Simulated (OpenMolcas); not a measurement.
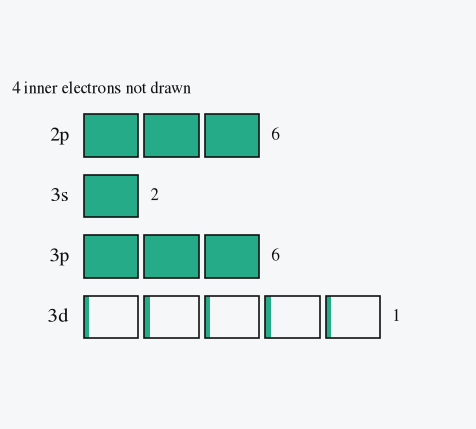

*The outer shells of the leading configuration of the lowest level: a box for each of the 2l + 1 orbitals, shaded by the share of the shell that is filled, with the electron count at the right.*

# Multiconfigurational calculation for Ti³⁺

Ti³⁺, among 6 point charges of −0.75 e at 1.97 Å, trigonal prism (D3h), axial distortion 1.1, whose field is part of the energies. Computed at this level: state-averaged CASSCF, active space 1 electron in the shell 3d, basis ANO-RCC-VDZP, DKH2 scalar Hamiltonian, spin-orbit coupling by RASSI with atomic mean-field integrals (OpenMolcas).

Input:
```
&GATEWAY
Coord
1

Ti 0.0 0.0 0.0
Basis=ANO-RCC-VDZP
Group=NoSym
NoMove
AngMom=0.0 0.0 0.0
AMFI
XField
6 Angstrom 0
1.593966 0.000000 1.157659 -0.750000
-0.796983 1.380415 1.157659 -0.750000
-0.796983 -1.380415 1.157659 -0.750000
1.593966 0.000000 -1.157659 -0.750000
-0.796983 1.380415 -1.157659 -0.750000
-0.796983 -1.380415 -1.157659 -0.750000
&SEWARD
&RASSCF
FileOrb=start.orb
Symmetry=1
Spin=2
nActEl=1 0 0
Inactive=9
Ras2=5
CIRoot=5 5 1
SDav=5
CIMx=300
Iter=120 100
PrWF=0.3
OrbListing=Nothing
MaxOrb=0
>>> COPY $Project.JobIph JOB001
&RASSI
NrOfJobIphs=1 5
1 2 3 4 5
IphNames
JOB001
EJob
SpinOrbit
DIPRint=1.0
SOCoupling=1000.0
Subsets=2
Property=9
'ANGMOM' 1 'ANGMOM' 2 'ANGMOM' 3 'MLTPL  1' 1 'MLTPL  1' 2 'MLTPL  1' 3
'AMFI' 1 'AMFI' 2 'AMFI' 3
SOProperty=3
'ANGMOM' 1 'ANGMOM' 2 'ANGMOM' 3
```

The file start.orb holds starting orbitals from an earlier step. A driver script formed the levels outside the program, from RASSI's spin-orbit matrix and the active-space energies, averaged over the components of each term or state.

Hardware: 1 thread of Arm Neoverse V2, 24 GiB of memory available, shared host.

Launched with:
```bash
OMP_NUM_THREADS=1 MOLCAS_MEM=1689 MOLCAS_PROJECT=a pymolcas a.inp > a.log  # once for each step of the input, in one work folder
```

The program's output (extracts):
```
--- SEWARD ---
Basis set label: TI.ANO-RCC...5S4P2D1F.

      Electronic valence basis set:
      ------------------
      Associated Effective Charge  22.000000 au
      Associated Actual Charge     22.000000 au
      Nuclear Model: Point charge

      Shell  nPrim  nBasis  Cartesian Spherical Contaminant
         s      21       5        X
         p      15       4        X
         d      10       2                 X
         f       6       1                 X
                  Relativistic Douglas-Kroll-Hess integrals:
                    - DKH order of Hamiltonian: 2
                    - DKH order of Properties : 0
                  Atomic mean-field integrals
--- RASSCF ---
Wave function specifications:
      -----------------------------

      Number of closed shell electrons          18
      Number of electrons in active shells       1
      Max number of holes in RAS1 space          0
      Max nr of electrons in RAS3 space          0
      Number of inactive orbitals                9
      Number of active orbitals                  5
      Number of secondary orbitals              20
      Spin quantum number                      0.5
      State symmetry                             1
Orbital specifications:
      -----------------------

      Symmetry species                           1
                                                 a
      Frozen orbitals                            0
      Inactive orbitals                          9
      Active orbitals                            5
      RAS1 orbitals                              0
      RAS2 orbitals                              5
      RAS3 orbitals                              0
      Secondary orbitals                        20
      Deleted orbitals                           0
      Number of basis functions                 34
      Number of CSFs                             5
      Number of root(s) required                 5
      Iter CI   SX   CI       RASSCF       Energy    max ROT     max BLB   max BLB  Level Ln srch  Step   QN
          iter iter root      energy       change     param      element    value   shift minimum  type update
 Nr of preliminary CI iterations:   1
        1   1    6    0  -854.62758874    0.00E+00  -1.99E-01*   9  22 1 -2.34E-01*  0.32   0.00    SX    NO
        2   1    6    0  -854.70612811   -7.85E-02* -1.50E-02    8  21 1  5.60E-02*  0.42   0.00    SX    NO
        3   1    5    0  -854.70785556   -1.73E-03*  7.03E-03    8  21 1  4.46E-03*  0.42   0.00    SX    NO
        4   1    5    0  -854.70793477   -7.92E-05* -1.41E-03    8  21 1  1.90E-03*  0.42   0.00    SX    NO
        5   1    5    0  -854.70793965   -4.88E-06* -5.45E-04    8  10 1 -4.17E-04*  0.42   1.35    QN   YES
        6   1    4    0  -854.70794006   -4.13E-07* -2.83E-05    7  14 1  1.09E-04*  0.42   1.04    QN   YES
        7   1    4    0  -854.70794007   -9.40E-09  -1.77E-05    7  14 1  4.22E-05   0.42   1.64    QN   YES
      Convergence after  7 iterations
        8   1    4    0  -854.70794007   -1.98E-09  -1.77E-05    6  15 1  1.47E-06   0.42   1.64    QN   YES
      Natural orbitals and occupation numbers for root  1
      sym 1:   0.000000   0.000000   1.000000   0.000000   0.000000
      Natural orbitals and occupation numbers for root  2
      sym 1:   0.000000   0.000000   1.000000   0.000000   0.000000
      Natural orbitals and occupation numbers for root  3
      sym 1:   1.000000  -0.000000  -0.000000   0.000000   0.000000
::    RASSCF root number  1 Total energy:   -854.71269356
::    RASSCF root number  2 Total energy:   -854.70993834
::    RASSCF root number  3 Total energy:   -854.70993834
::    RASSCF root number  4 Total energy:   -854.70356506
::    RASSCF root number  5 Total energy:   -854.70356506
--- RASSI ---
SPIN-FREE ENERGIES:
  (Shifted by EMIN (a.u.) =       -854.7126935624)

 SF State       Relative EMIN(au)   Rel lowest level(eV)    D:o, cm**(-1)      L_eff

     1             0.0000000000        0.0000000000              0.0000         2.0
     2             0.0027552267        0.0749735391            604.7024         2.0
     3             0.0027552267        0.0749735391            604.7024         2.0
     4             0.0091285057        0.2483992939           2003.4754         2.0
     5             0.0091285057        0.2483992939           2003.4754         2.0
     Dipole printing threshold changed to   1.00000000E+00

++ Dipole transition strengths (spin-free states):
   -----------------------------------------------
     for osc. strength at least  1.00000000E+00

  ( Max oscillator strength is only    4.5955904915566566E-007 )
--
Eigenvalues of complex Hamiltonian:
   -----------------------------------
  (Shifted by EMIN (a.u.) =       -854.7126935624)

 SO State       Relative EMIN(au)   Rel lowest level(eV)    D:o, cm**(-1)     J-value

     1            -0.0000803746        0.0000000000              0.0000         2.0
     2            -0.0000803746        0.0000000000              0.0000         2.0
     3             0.0020082328        0.0568339043            458.3964         1.1
     4             0.0020082328        0.0568339043            458.3964         1.1
     5             0.0034381889        0.0957449912            772.2354         1.2
     6             0.0034381889        0.0957449912            772.2354         1.2
     7             0.0088600313        0.2432808389           1962.1923         2.0
     8             0.0088600313        0.2432808389           1962.1923         2.0
     9             0.0095413865        0.2618214574           2111.7325         2.0
    10             0.0095413865        0.2618214574           2111.7325         2.0
Weights of the five most important spin-orbit-free states for each spin-orbit state.

 SO State  Total energy (au)           Spin-free states, spin, and weights
 -------------------------------------------------------------------------------------------------------
    1        -0.000080       1 0.5  0.9910    4 0.5  0.0045    5 0.5  0.0045    3 0.5  0.0000    2 0.5  0.0000
    2        -0.000080       1 0.5  0.9910    4 0.5  0.0045    5 0.5  0.0045    3 0.5  0.0000    2 0.5  0.0000
    3         0.002008       2 0.5  0.4958    3 0.5  0.4958    5 0.5  0.0042    4 0.5  0.0042    1 0.5  0.0000
    4         0.002008       2 0.5  0.4958    3 0.5  0.4958    5 0.5  0.0042    4 0.5  0.0042    1 0.5  0.0000
    5         0.003438       2 0.5  0.5000    3 0.5  0.5000    1 0.5  0.0000    5 0.5  0.0000    4 0.5  0.0000
    6         0.003438       3 0.5  0.5000    2 0.5  0.5000    1 0.5  0.0000    4 0.5  0.0000    5 0.5  0.0000
    7         0.008860       4 0.5  0.4955    5 0.5  0.4955    1 0.5  0.0090    2 0.5  0.0000    3 0.5  0.0000
    8         0.008860       4 0.5  0.4955    5 0.5  0.4955    1 0.5  0.0090    2 0.5  0.0000    3 0.5  0.0000
    9         0.009541       5 0.5  0.4958    4 0.5  0.4958    2 0.5  0.0042    3 0.5  0.0042    1 0.5  0.0000
   10         0.009541       5 0.5  0.4958    4 0.5  0.4958    2 0.5  0.0042    3 0.5  0.0042    1 0.5  0.0000
 -------------------------------------------------------------------------------------------------------
```

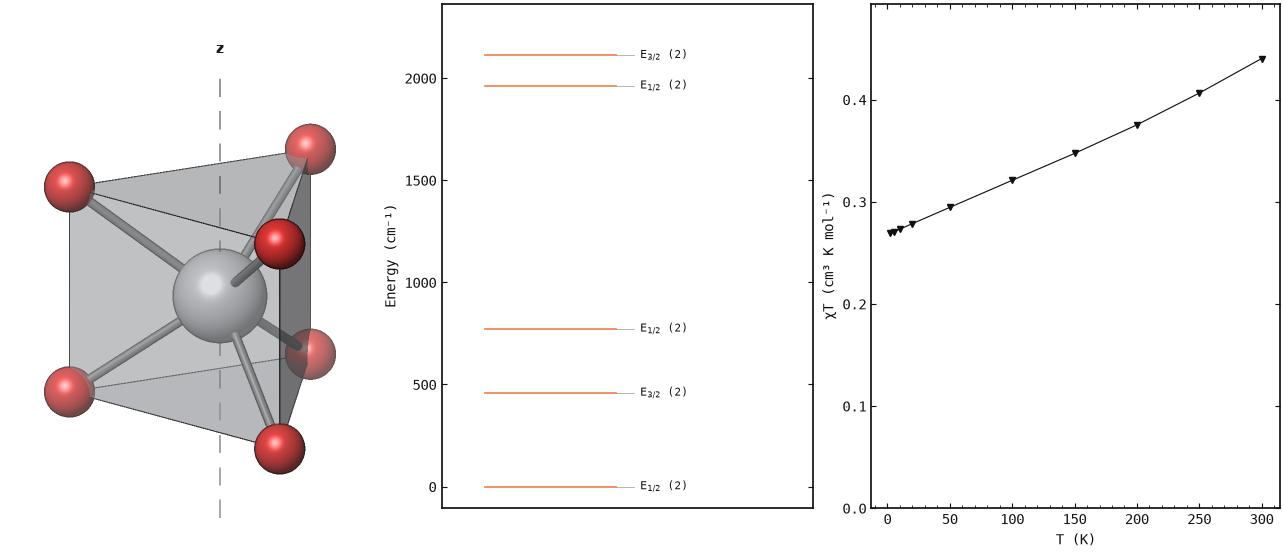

*Ti³⁺ (3d) among 6 point charges of −0.75 e at 1.97 Å, arranged as: trigonal prism (D3h), axial distortion 1.1, with its levels and susceptibility. Labels give the representation in O, Td, D4 or D3 as the site allows (double group for half-integer spin) where it could be assigned and, in brackets, the degeneracy; spin-free states, where drawn, share the zero of the spin-orbit levels. Powder susceptibility by Van Vleck's formula.*

The ground level is E₁/₂, a Kramers doublet, 100 % from states of spin multiplicity 2. Its principal g values are 1.52, 1.52 and 1.98. The next level lies at 458 cm⁻¹ (E₃/₂). χT is 0.269 cm³ K mol⁻¹ at 2 K and 0.440 at 300 K, an effective moment of 1.88 μB.

Key numbers:

- outcome: converged
- energy of the lowest spin-free term: −854.71269 hartree
- energy of the lowest spin-orbit level: −854.71277 hartree
- largest spread among components of a term: 0.0 cm⁻¹
- wall time: 1.3 s

Notes:

Limits: point charges lack covalency, field too small at true ligand charges.
